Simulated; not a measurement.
# The CdS/CdSe superlattice along [001]: levels across the interface, part 2 of 3

How do the two sides of the CdS/CdSe superlattice along [001] line up? Spin–orbit coupling is left out of the bands throughout.

DFT, LDA, plane-wave PAW, default files, scalar-relativistic.

So far: Set-up; Relaxing the atoms.

## (3) Layer-resolved bands, DOS and potential

The main run: states along the in-plane path, weighed by the side they lie on, with the projected DOS and the planar potential.

Input file input.yaml:

```yaml
crystal:
  lattice:
    - [4.1789201833, 0.0, 0.0]
    - [0.0, 4.1789201833, 0.0]
    - [0.0, 0.0, 23.3339214535]
  atoms:
    - { symbol: Cd, position: [0.0, 0.0, 0.0002658652] }
    - { symbol: S, position: [0.5, 0.0, 0.0595265048] }
    - { symbol: Cd, position: [0.5, 0.5, 0.1186273213] }
    - { symbol: S, position: [0.0, 0.5, 0.1776480544] }
    - { symbol: Cd, position: [0.0, 0.0, 0.2367031318] }
    - { symbol: S, position: [0.5, 0.0, 0.2957582092] }
    - { symbol: Cd, position: [0.5, 0.5, 0.3547789422] }
    - { symbol: S, position: [0.0, 0.5, 0.4138797587] }
    - { symbol: Cd, position: [0.0, 0.0, 0.4731403983] }
    - { symbol: Se, position: [0.5, 0.0, 0.5389605584] }
    - { symbol: Cd, position: [0.5, 0.5, 0.6048317985] }
    - { symbol: Se, position: [0.0, 0.5, 0.6707860602] }
    - { symbol: Cd, position: [0.0, 0.0, 0.7367031318] }
    - { symbol: Se, position: [0.5, 0.0, 0.8026202033] }
    - { symbol: Cd, position: [0.5, 0.5, 0.868574465] }
    - { symbol: Se, position: [0.0, 0.5, 0.9344457051] }
kpoints:
  mp_grid: { grid: [6, 6, 1] }
scf:
  occupations: { method: fermi_dirac, width: 0.02 }
  n_extra_bands: 21
hamiltonian:
  xc: lda
  pseudopotentials: { kind: paw }
output:
  forces: true
  stress: true
  write_potential: true
  volumetric_format: []
  dos:
    projected: true
    de: 0.05
    e_range: [-30, 12]
    nscf_kmesh: { grid: [10, 10, 2] }
    method: { smearing: { sigma: 0.1, scheme: gaussian } }
  eigenstates:
    kpoints:
      - [0.5, 0.5, 0.0]
      - [0.46428571, 0.46428571, 0.0]
      - [0.42857143, 0.42857143, 0.0]
      - [0.39285714, 0.39285714, 0.0]
      - [0.35714286, 0.35714286, 0.0]
      - [0.32142857, 0.32142857, 0.0]
      # [... 26 more points ...]
      - [0.5, 0.4, 0.0]
      - [0.5, 0.45, 0.0]
    e_range: [-8.0, 6.0]
    unfold:
      supercell_matrix: [[1, 0, 0], [0, 1, 0], [0, 0, 1]]
      layers: { axis: 3, edges: [0.11753, 0.2967, 0.61088, 0.7967] }
```

Started as:

```console
dft run input.yaml --threads 3 --pin off --max-ram 8192MiB --backend cpu --events-out ev --progress --plain --runs-dir out
```

Numbers of over 12 decimals in the logs are rounded to 6 here.

Output:

```text
[...]
Crystal: 16 atoms, lattice volume = 407.489 Å³
Basis set: ecut = 420 eV, 7853 PW (Γ)
Bands: 145, of which v1, the nominal top of the filled ones, is band 124 counted from 1 (123 counted from 0)
Symmetry: 8 space group operations
[...]
k-points: 10 of 36
[...]
SCF iter   1: F=—  HF=-89963.518612 eV  |F-HF|=—  |Δ(HF+E_count)|=         —  Δρ=7.83e-3  dr2=2.29e-1  ethr=1.77e-3  ⟨swp⟩=5.9  Hψ=4962  notcnv=0  defer=10
[...]
SCF iter   8: F=-89963.448843 eV  HF=-89963.448843 eV  |F-HF|=6.26e-10  |Δ(HF+E_count)|=   1.51e-7  Δρ=2.48e-6  dr2=3.64e-8  ethr=4.03e-11  ⟨swp⟩=13.2  Hψ=10350  notcnv=0
SCF 1 converged in 8 iterations: F = -89963.448843 eV  dr2 = 3.64e-8
[...]
NSCF: frozen V_eff on 42 k-points
[...]
SCF converged after 8 iterations
Free energy (F): -89963.448843 eV
[...]
Internal energy: -89963.448843 eV  (E = F + TS)
E sigma→0 (E₀):  -89963.448843 eV
Entropy (-TS):   -0.000000 eV (-0.000 meV/atom)
Fermi energy:    7.847451 eV
[...]
--- Forces (eV/Å), atoms counted from 1 ---
  atom   1  Cd     0.00000000     0.00000000    -0.01085559
  atom   2  S     -0.00000000     0.00000000    -0.00979454
  atom   3  Cd     0.00000000     0.00000000     0.00292624
  atom   4  S     -0.00000000     0.00000000     0.00285026
  atom   5  Cd     0.00000000     0.00000000     0.00000000
  atom   6  S     -0.00000000     0.00000000    -0.00285026
  atom   7  Cd     0.00000000     0.00000000    -0.00292624
  atom   8  S     -0.00000000     0.00000000     0.00979454
  atom   9  Cd     0.00000000     0.00000000     0.01085559
  atom  10  Se    -0.00000000     0.00000000     0.00943201
  atom  11  Cd     0.00000000     0.00000000    -0.00346103
  atom  12  Se    -0.00000000     0.00000000    -0.00358245
  atom  13  Cd     0.00000000     0.00000000     0.00000000
  atom  14  Se    -0.00000000     0.00000000     0.00358245
  atom  15  Cd     0.00000000     0.00000000     0.00346103
  atom  16  Se    -0.00000000     0.00000000    -0.00943201
  max |Σ_I F_I| component: 1.04e-17 eV/Å
--- Stress (GPa, compression-positive) ---
       -0.169391       0.000000       0.000000
        0.000000      -0.169391       0.000000
        0.000000       0.000000      -0.002435
  P = ⅓ Tr σ = -0.1137 GPa (-1.137 kbar)
--- Band table (eV; the first three rows and the last of 10) ---
  k-point 0: bands = [... 120 lower, 7.1523, 7.4739, 7.5544, 7.5544, 8.1250, 9.4801, 9.4868, 10.4778, ... 17 higher]
  k-point 1: bands = [... 120 lower, 7.1372, 7.1816, 7.2089, 7.4880, 9.2624, 9.6845, 9.6948, 10.7923, ... 17 higher]
  k-point 2: bands = [... 120 lower, 6.7705, 6.8166, 7.0551, 7.2680, 10.0152, 10.0290, 10.3037, 10.3132, ... 17 higher]
  k-point 9: bands = [... 120 lower, 5.4794, 5.4832, 5.5072, 5.5072, 10.5268, 10.5268, 11.3032, 11.3032, ... 17 higher]
```

Wall time 3.2 min (3 threads of Intel Xeon at 2.80GHz (Skylake/Cascade Lake), shared host); peak memory 2.2 GiB; 9 min of CPU time.

This step gave:

- gap on the k-mesh: 0.5706 eV
- zero of energy: valence-band maximum
- share of occupied states in no projected shell: 0.0113 of the occupied states in the window

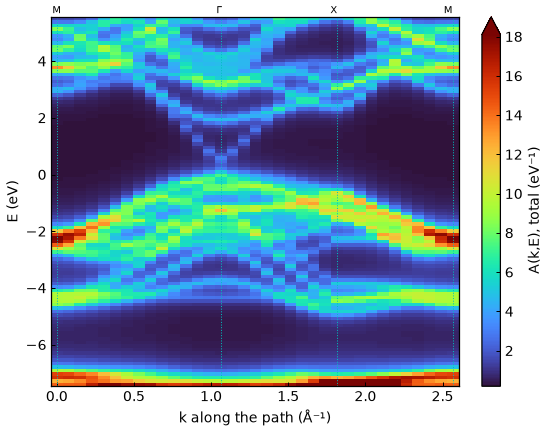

A(k,E), total over k along the path and E. Zero: valence-band maximum.

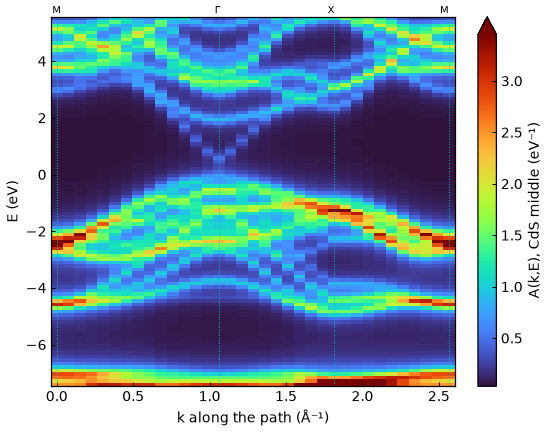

A(k,E), CdS middle over k along the path and E. Zero: valence-band maximum.

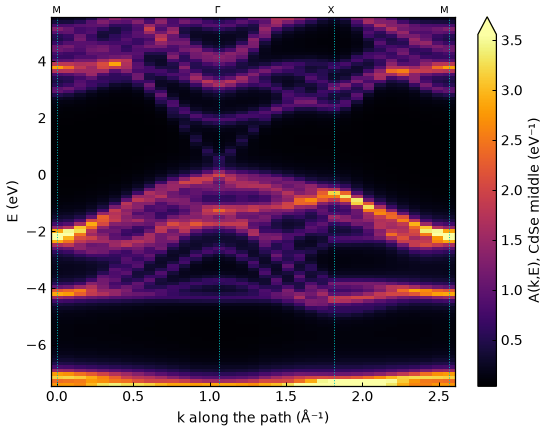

A(k,E), CdSe middle over k along the path and E. Zero: valence-band maximum.

Peaks of A(k,E) at the labelled points: for each region the eleven nearest the zero at most, each over 6 % of that point's highest, less those above the energy where the solved bands run out; weight and spread sum the levels within three half widths or 0.3 eV, so near peaks share levels. Peaks of the spectral function, the first 40 of 82 rows:

| point | weight on | E (eV) | A (1/eV) | weight near the peak | rms spread of levels (eV) |
| --- | --- | --- | --- | --- | --- |
| M | total | -7.11 | 16.59 | 14 | 0.23 |
| M | total | -4.37 | 9.547 | 8 | 0.163 |
| M | total | -4.23 | 9.435 | 8 | 0.163 |
| M | total | -2.27 | 19.78 | 16 | 0.193 |
| M | total | 2.97 | 4.846 | 2 | 0 |
| M | total | 3.77 | 13.2 | 6 | 0.02 |
| M | total | 4.45 | 8.46 | 4 | 0.058 |
| M | total | 5.13 | 8.448 | 4 | 0.043 |
| M | CdS middle | -7.07 | 2.894 | 1.498 | 0.081 |
| M | CdS middle | -4.55 | 3.201 | 1.522 | 0.037 |
| M | CdS middle | -2.45 | 3.633 | 3.032 | 0.19 |
| M | CdS middle | 2.97 | 0.642 | 0.254 | 0 |
| M | CdS middle | 3.79 | 2.134 | 0.955 | 0.014 |
| M | CdS middle | 4.49 | 1.935 | 0.867 | 0.042 |
| M | CdS middle | 5.13 | 1.918 | 0.913 | 0.043 |
| M | CdSe middle | -7.13 | 3.276 | 2.442 | 0.217 |
| M | CdSe middle | -4.19 | 2.984 | 1.396 | 0.021 |
| M | CdSe middle | -2.23 | 4.257 | 2.828 | 0.13 |
| M | CdSe middle | 2.97 | 1.112 | 0.469 | 0 |
| M | CdSe middle | 3.79 | 2.796 | 1.283 | 0.015 |
| M | CdSe middle | 4.45 | 1.174 | 0.524 | 0.059 |
| M | CdSe middle | 5.11 | 1.275 | 0.592 | 0.04 |
| Γ | total | -2.63 | 5.833 | 4 | 0.149 |
| Γ | total | -2.35 | 6.426 | 6 | 0.267 |
| Γ | total | -1.97 | 6.956 | 6 | 0.249 |
| Γ | total | -1.75 | 7.121 | 6 | 0.28 |
| Γ | total | -1.27 | 12.12 | 6 | 0.065 |
| Γ | total | -0.47 | 8.103 | 5 | 0.174 |
| Γ | total | -0.03 | 7.392 | 5 | 0.186 |
| Γ | total | 0.55 | 2.95 | 1 | 0 |
| Γ | total | 1.93 | 4.638 | 2 | 0.003 |
| Γ | total | 3.21 | 9.05 | 6 | 0.196 |
| Γ | total | 3.59 | 4.965 | 7 | 0.298 |
| Γ | CdS middle | -3.75 | 0.975 | 0.425 | 0.015 |
| Γ | CdS middle | -2.35 | 2.32 | 1.583 | 0.207 |
| Γ | CdS middle | -2.01 | 1.151 | 1.406 | 0.237 |
| Γ | CdS middle | -1.75 | 1.029 | 0.889 | 0.293 |
| Γ | CdS middle | -1.27 | 2.247 | 1.11 | 0.065 |
| Γ | CdS middle | -0.55 | 1.959 | 0.86 | 0.04 |
| Γ | CdS middle | -0.09 | 0.772 | 0.313 | 0.139 |

The DOS has structure finer than the step of the table below, so its rows give means over 2 eV, whole bins alone (the curve runs from -14.6 to 6.12 eV). Peaks (eV: height): total -12.4: 42.0, -7.9: 130, -7.6: 135, -4.3: 19.0; Cd 4d -7.9: 122, -7.6: 133; S 3p -4.4: 6.37, -2.1: 8.05, -1.7: 7.94, -1.3: 7.32; Se 4p -7.9: 3.92, -4.3: 6.81, -1.6: 7.48, -1.2: 7.53; Se 4s -12.4: 21.7.

* holds the states left over by the projection beside any projected weight of its own. DOS against E, zero at the valence-band maximum; means over each step; 7 of 8 lines; values in states/eV/cell:

| E (eV) | total | Cd 4d | S 3p | Se 4p | Se 4s | S 3s | Cd 5s |
| --- | --- | --- | --- | --- | --- | --- | --- |
| -12 | 8.00 | 0.603 | 0.00436 | 0.00544 | 3.40 | 3.28 | 0.665 |
| -10 | 0 | 0 | 0 | 0 | 0 | 0 | 0 |
| -8 | 39.4 | 37.4 | 0.741 | 0.594 | 0.185 | 0.196 | 0.210 |
| -6 | 0.578 | 0.510 | 0.00363 | 0.00181 | 0.0133 | 0.0417 | 0.00585 |
| -4 | 6.93 | 0.336 | 2.25 | 2.07 | 0.116 | 0.141 | 1.92 |
| -2 | 13.6 | 0.768 | 6.22 | 5.47 | 0.0704 | 0.0727 | 0.351 |
| 0 | 3.52 | 0.235 | 1.08 | 2.06 | 0.00611 | 0.00558 | 0.0271 |
| 2 | 1.78 | 0.00720 | 0.199 | 0.235 | 0.0834 | 0.104 | 0.906 |
| 4 | 8.71 | 0.0254 | 0.829 | 0.856 | 0.0927 | 0.119 | 2.80 |

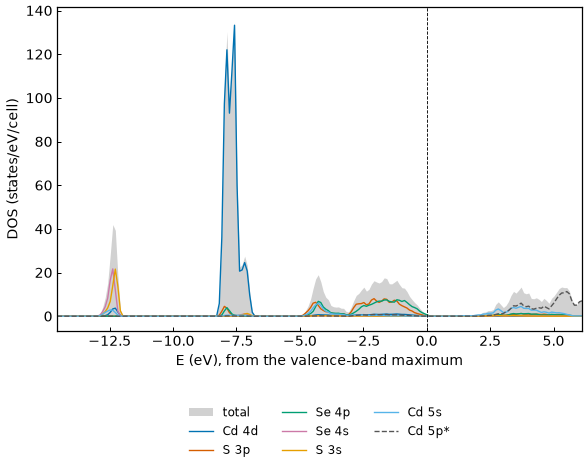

DOS, plotted against E.

Sums over each group's atoms; a table of it gives point samples, which can step over narrow peaks. Table of DOS of the group by E, zero at the valence-band maximum; 7 of 14 lines; values in states/eV:

```
E (eV)  other atoms: Cd 4d  other atoms: S 3p  other atoms: Se 4p  CdSe middle: Cd 4d  CdS middle: Cd 4d  other atoms: Se 4s  other atoms: S 3s
   -14                   0                  0                   0                   0                  0                   0                  0
   -12               0.314            0.00111              5.9e-4             0.00908             0.0975               0.363               2.23
   -10                   0                  0                   0                   0                  0                   0                  0
    -8                58.1               2.33                1.60                8.71               10.4              0.0141             0.0202
    -6                   0                  0                   0                   0                  0                   0                  0
    -4               0.419               1.83                2.73              0.0689             0.0702               0.143              0.164
    -2               0.614               5.34                4.78              0.0842              0.118              0.0591             0.0583
     0              0.0512              0.143               0.485              0.0162            0.00326              2.8e-4             3.4e-4
     2             0.00450             0.0880              0.0967              8.2e-4             6.9e-4              0.0446             0.0576
     4              0.0230              0.698               0.822             0.00391            0.00373              0.0681             0.0799
     6             0.00879             0.0917              0.0930             0.00140            0.00158             0.00245            0.00421
```

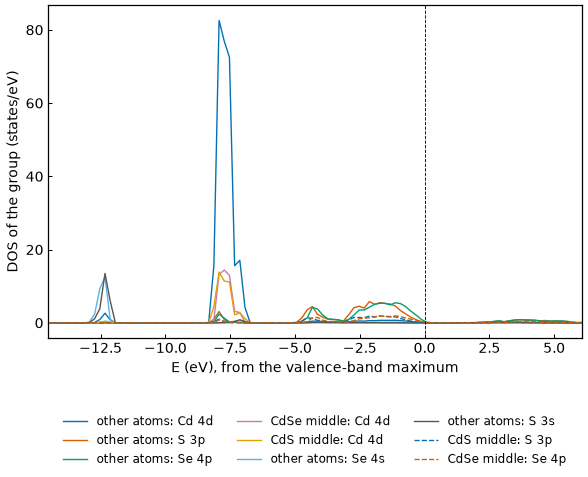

DOS of the group, plotted against E.

This run's widths, added to any smearing of the DOS itself: Gaussian 0.35 eV, Lorentzian 0.2 eV plus 0.05 an eV of depth. Intensity against binding energy, zero at the valence-band maximum; values in % of the maximum within 13 eV:

```csv
binding energy (eV),21.2 eV,40.8 eV,600 eV,1486.7 eV,5414.7 eV
0,8.87,0.639,1.13,1.26,1.97
2,50.1,2.75,5.87,6.11,9.70
4,24.5,2.28,4.14,4.68,9.74
6,5.92,5.00,5.11,5.15,5.50
8,81.4,79.8,79.8,79.8,79.7
10,2.69,2.61,2.77,2.86,3.57
12,-,2.41,5.13,6.82,20.0
14,-,0.500,0.811,1.01,2.61
```

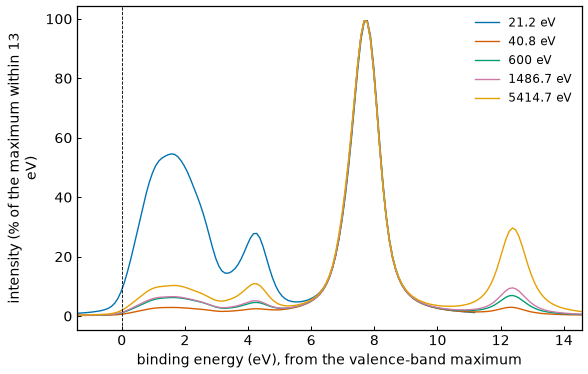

Intensity, plotted against binding energy.

Maxima picked by a test of local sharpness, so broad peaks and shoulders can be missing; peaks within 0.45 eV of a curve's cut are left out. Valence peaks, by row:

```csv
photon energy (eV),binding energy (eV),height (% of the maximum within 13 eV),main shell,its share (%)
21.2,7.752,100,Cd 4d,91.76
21.2,4.252,28,Se 4p,61.17
21.2,1.602,54.61,Se 4p,62.7
40.8,7.702,100,Cd 4d,99.8
600,12.35,6.959,S 3s,36.86
600,7.702,100,Cd 4d,99.1
600,4.252,4.618,Cd 4d,40.42
1487,12.35,9.517,Se 4s,40.08
1487,7.702,100,Cd 4d,98.93
1487,4.252,5.185,Cd 4d,35.93
5415,12.4,29.71,Se 4s,58.94
5415,7.702,100,Cd 4d,97.28
5415,4.202,10.96,Cd 5s,40.39
```

The planar mean, electrostatic potential oscillates, so the rows of the table below give means over windows of 2.5 Å about each position, cut where the curve ends. Its maxima inside the range that stand out by 2 % of the span (Å: eV): 0.6: -1.14, 2.2: -1.15, 3.4: -1.16, 5.0: -1.15, 6.1: -1.17, 7.7: -1.15, 8.9: -1.18, 10.5: -1.14, 12.5: -0.177, 15.6: -0.187, 18.7: -0.189, 21.9: -0.184. Its minima: 1.5: -2.02, 2.8: -1.83, 4.1: -2.01, 5.5: -1.83, 6.9: -2.02, 8.3: -1.82, 9.6: -2.02, 11.1: -1.80, 14.1: -1.80, 17.2: -1.81, 20.3: -1.81.

From the valence-band maximum. Planar mean, electrostatic potential against z; means over each step:

```
z (Å)  planar mean, electrostatic potential (eV)
  0.0                                      -1.56
  2.5                                      -1.58
  5.0                                      -1.61
  7.5                                      -1.65
 10.0                                      -1.63
 12.5                                     -0.627
 15.0                                     -0.808
 17.5                                     -0.919
 20.0                                     -0.925
 22.5                                     -0.595
```

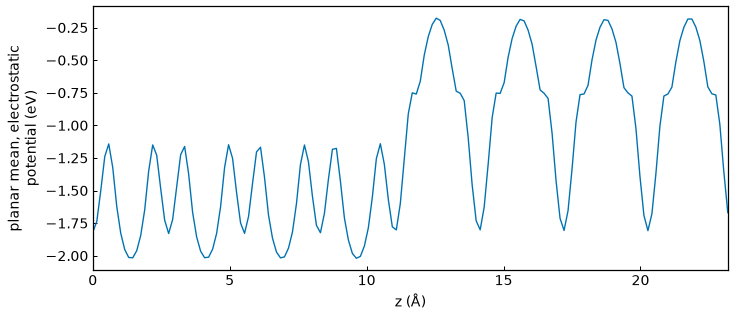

Planar mean, electrostatic potential against z.

The intensity has structure finer than the step of the table below, so its rows give means over 1 eV, whole bins alone (the curve runs from -14.6 to 1.42 eV). Peaks (eV: height): S K-beta -1.8: 99.9; S K-beta, E along x -4.4: 48.9, -1.8: 101; S K-beta, E along y -4.4: 48.9, -1.8: 101; S K-beta, E along z -1.7: 98.7; S L2,3 -12.3: 99.3.

Shapes are the site's partial DOS without matrix elements, which overweights lines from ligand s bands. Intensity against emission energy less the core level's binding energy, zero at the valence-band maximum; means over each step; 7 of 10 lines; values in % of the unpolarised maximum:

```csv
emission energy less the core level's binding energy (eV),S K-beta,"S K-beta, E along x","S K-beta, E along y","S K-beta, E along z","S L2,3",Se K-beta valence,"Se K-beta valence, E along x"
-14,0.417,0.422,0.422,0.407,5.22,2.00,1.99
-13,0.559,0.565,0.565,0.547,34.5,2.49,2.48
-12,0.739,0.750,0.750,0.718,62.8,3.17,3.15
-11,1.000,1.02,1.02,0.956,8.57,4.23,4.18
-10,1.68,1.72,1.72,1.58,2.64,6.11,6.03
-9,4.40,4.58,4.58,4.03,1.44,9.76,9.61
-8,13.7,14.2,14.2,12.8,2.38,14.6,14.4
-7,7.69,7.85,7.85,7.36,6.46,16.7,16.5
-6,6.64,6.86,6.86,6.20,0.967,21.4,21.1
-5,23.6,24.9,24.9,20.9,1.08,35.7,35.1
-4,41.8,42.5,42.5,40.5,3.35,54.4,54.0
-3,54.5,54.1,54.1,55.2,2.40,72.2,72.1
-2,94.9,95.5,95.5,93.7,1.53,94.6,94.6
-1,73.7,71.0,71.0,79.1,0.652,91.5,92.4
0,19.8,18.1,18.1,23.2,0.175,57.2,58.6
```

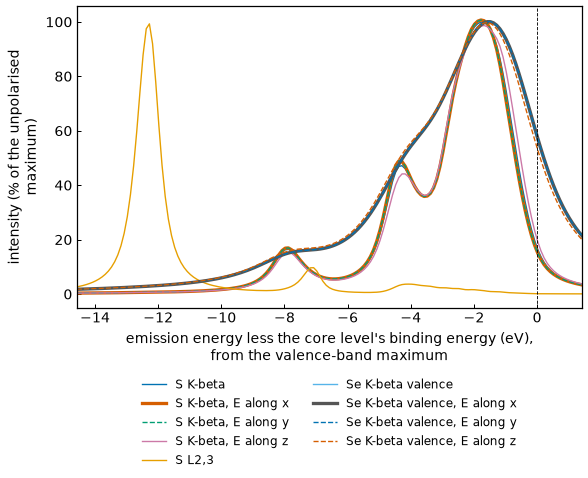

Intensity, plotted against emission energy less the core level's binding energy.

Sums over each group's atoms; left-over states aren't shared out by site. Site centres, by row:

```
      group  element  shell  occupied states  centre of occupied part (eV)  centre up to the window's top (eV)
 CdS middle        S     3s            1.869                        -11.48                              -10.62
 CdS middle        S     3p            5.153                        -2.726                                  -2
 CdS middle       Cd     5s           0.7803                         -6.18                             -0.4624
 CdS middle       Cd     4d            9.973                        -7.578                              -7.564
CdSe middle       Se     4s            1.898                         -11.7                              -11.02
CdSe middle       Se     4p            5.097                        -2.391                              -1.653
CdSe middle       Cd     5s           0.8082                        -5.604                             -0.3669
CdSe middle       Cd     4d            9.977                        -7.566                              -7.553
other atoms       Cd     5s            4.765                        -5.887                             -0.4154
other atoms       Cd     4d            59.85                        -7.572                              -7.559
other atoms        S     3s             5.61                        -11.47                              -10.62
other atoms        S     3p            15.45                        -2.726                              -1.997
other atoms       Se     4s            5.691                         -11.7                              -11.02
other atoms       Se     4p             15.3                         -2.39                              -1.655
```

Shapes are the site's partial DOS without matrix elements, which overweights lines from ligand s bands. Emission peaks, by row:

```csv
line,energy (eV),height (%)
S K-beta,-7.902,16.51
S K-beta,-4.302,47.31
S K-beta,-1.752,100
"S K-beta, E along x",-7.902,17.05
"S K-beta, E along x",-4.352,49.1
"S K-beta, E along x",-1.752,100.7
"S K-beta, E along y",-7.902,17.05
"S K-beta, E along y",-4.352,49.1
"S K-beta, E along y",-1.752,100.7
"S K-beta, E along z",-7.902,15.44
"S K-beta, E along z",-4.252,44.31
"S K-beta, E along z",-1.702,98.71
"S L2,3",-12.3,100
"S L2,3",-7.102,9.858
Se K-beta valence,-1.552,100
"Se K-beta valence, E along x",-1.552,100.1
"Se K-beta valence, E along y",-1.552,100.1
"Se K-beta valence, E along z",-1.602,99.76
Se L3-N1,-12.45,100
Se L3-N1,-7.252,9.332
```

Recipe: projected DOS times atomic cross section and asymmetry factor (unpolarised light, 90° from the beam), occupied states only, Fermi edge at 300 K, a Lorentzian width of 0.2 eV growing by 0.05 eV per eV of binding energy, and a resolution of 0.35 eV. Curves are cut 10 eV under the photon energy, above any shell that the free atom's threshold puts out of reach, or at the lower edge of the window: 11.2 eV at 21.2 eV, 14.6 eV at 40.8 eV, 14.6 eV at 600 eV, 14.6 eV at 1486.7 eV and 14.6 eV at 5414.7 eV. A star in tables and legends marks shells that hold the states left over by the projection (1.1 % of the filled ones), a stand-in for orbitals that the files don't project on. Matrix elements of the solid and inelastic losses aren't modelled, nor non-dipole terms, which matter above 3 keV.

Share of each shell in the spectrum's area (%), by photon energy:

```csv
shell,21.2 eV,40.8 eV,600 eV,1486.7 eV,5414.7 eV
Cd 5s,0.0,0.1,0.6,1.1,4.4
Cd 4d,44.0,96.8,86.4,83.5,64.2
S 3s,0.0,0.7,2.6,3.4,7.1
S 3p,19.5,0.9,3.6,2.1,1.2
Se 4s,0.0,0.3,2.2,3.8,13.3
Se 4p,36.3,1.2,4.5,6.1,9.5
```

Cross sections used, in Mb an electron:

| shell | 21.2 eV | 40.8 eV | 600 eV | 1486.7 eV | 5414.7 eV |
| --- | --- | --- | --- | --- | --- |
| Cd 5s | 0.0084 | 0.029 | 0.0017 | 3.6e-4 | 3.2e-5 |
| Cd 4d | 0.96 | 3.6 | 0.022 | 0.0026 | 4.5e-5 |
| S 3s | - | 0.21 | 0.0063 | 9.8e-4 | 4.3e-5 |
| S 3p | 1.1 | 0.14 | 0.0034 | 2.5e-4 | 3.5e-6 |
| Se 4s | - | 0.075 | 0.0052 | 0.0011 | 8.1e-5 |
| Se 4p | 2.0 | 0.14 | 0.0041 | 6.9e-4 | 2.4e-5 |

Regions along c: CdS middle from 2.7 to 6.9 Å, CdSe middle from 14.3 to 18.6 Å.

The largest force component on a free atom is 0.011 eV/Å, so the atoms are at rest for these settings too.

(Continued in part 3 of 3.)

[Logs are printed without paths, hosts, clocks, repeated set-up lines and the standing remarks that a program may print on its own settings, such as how far it seeks lower states.]

[Hosts, paths, dates, database ids (printed as entryN), source tags and the programs' standing remarks are cut or masked in the printed files.]

[Maps of the electrostatic potential energy from the program leave out the sawtooth potential of an applied field or a dipole correction, so their vacuum need not be flat; work functions include it.]
